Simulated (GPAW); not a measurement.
# How AlAs absorbs light

AlAs (space group F4̄3m, No. 216), a = 5.661 Å. The run used PBE in GPAW, in the random-phase approximation with local fields, on a mesh of 16 × 16 × 16 k-points, with Lorentzian lines of 0.20 eV full width, widened afterwards by a Gaussian of 0.36 eV to dampen the ripples of the k-mesh. The curve follows from the dielectric function.

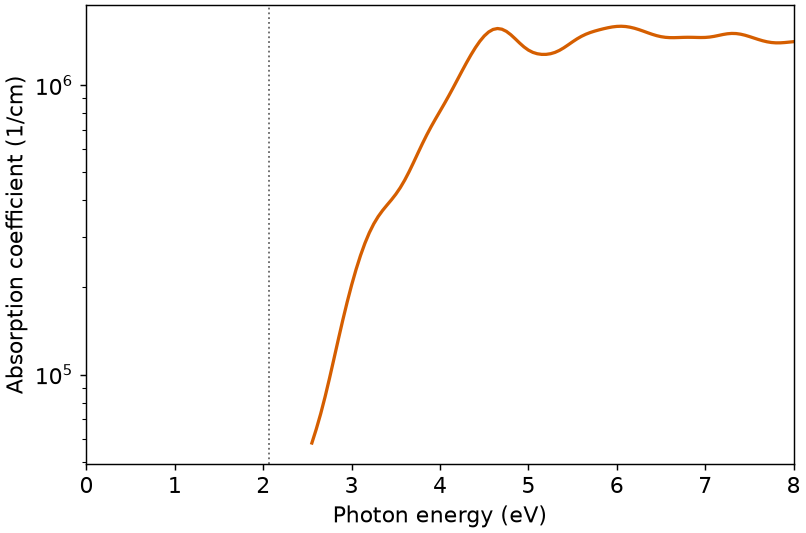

The dotted line marks the smallest vertical gap on the mesh, 2.06 eV. The absorption curve is drawn from 2.5 eV on, since nearer the gap the width of the lines shapes it. At 3.5 eV the coefficient is 420000 per cm, so the intensity falls to 1/e within 23.8 nm.

Small bumps, above all near the onset, can be left over from the k-mesh. The attraction between electron and hole is left out; it would move strength to lower energies. The smallest gap of all, 1.43 eV on the mesh, is indirect; the weak absorption that sets in there needs phonons and is missing here. PBE as a rule gives too small gaps, so direct absorption probably starts at a higher energy in the real crystal.

Unless a measurement is named, the values are calculated.

Wall times in the study that this comes from, which may hold more runs than are used here (GPAW, PBE, AlAs, 2 atoms, cutoff 450 eV), all on 1 thread of Arm Neoverse V1, shared host:

| run | k-mesh | local-field cutoff | wall time |
| --- | --- | --- | --- |
| SCF | 7×7×7 | – | 3.3 s |
| states at fixed density | 16×16×16 | – | 71 s |
| dielectric function | 16×16×16 | 60 eV | 8.6 s |

Each time is that of one step. Some steps read the files of earlier runs, which need not all be listed here.
